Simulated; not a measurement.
# Where the states of GeS trilayer lie

GeS trilayer, with a = 3.646 Å and b = 4.299 Å in the plane. Computed with LDA (a plane-wave cutoff of 420 eV and 8 × 6 × 1 k-points). The curves are smoothed (Gaussian, σ = 0.25 eV). Zero is the top of the valence band.

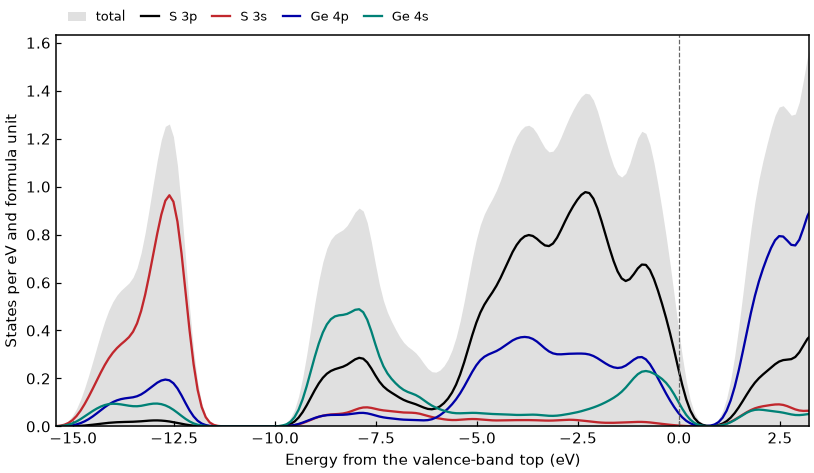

## Read from the plot

1. What are the highest filled states made of?
2. Which shell gives the states between −14.8 and −12.1 eV, and how many electrons per formula unit do they hold?
3. What are the lowest empty states made of?
4. Where in the plot is the highest peak of filled states, and what makes it?

## Answers

1. A mix of S 3p (57 %), Ge 4s (21 %) and Ge 4p (19 %), counted over the uppermost 1 eV.
2. Mainly S 3s (70 %) with Ge 4p (17 %) and Ge 4s (11 %); 2 electrons.
3. A mix of Ge 4p (59 %) and S 3p (20 %), counted over 1.5 eV from the edge.
4. Near −2.3 eV; mainly S 3p (71 %) with Ge 4p (21 %).

LDA as a rule gives too small a gap.

Run time: 60 s on 4 threads of Arm Neoverse V2, shared host (SCF, states at listed k-points and DOS, LDA, GeS, 12 atoms, k-mesh 8×6×1, cutoff 420 eV).
